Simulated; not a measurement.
# Bi monolayer: how its atoms lie

Bi monolayer; a = 4.343 Å in the plane. Cell and atoms were relaxed with PBE.

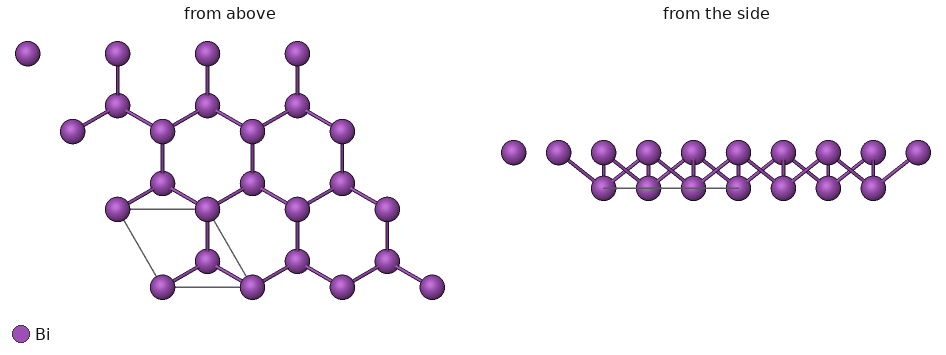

The atoms lie in two planes 1.72 Å apart, so the sheet is buckled. Each Bi has three Bi neighbours, 3.04 Å away.

Run time: 11 s on 4 threads of Arm Neoverse V1, shared host (cell relaxation, PBE, Bi, 2 atoms, k-mesh 8×8×1, cutoff 420 eV).
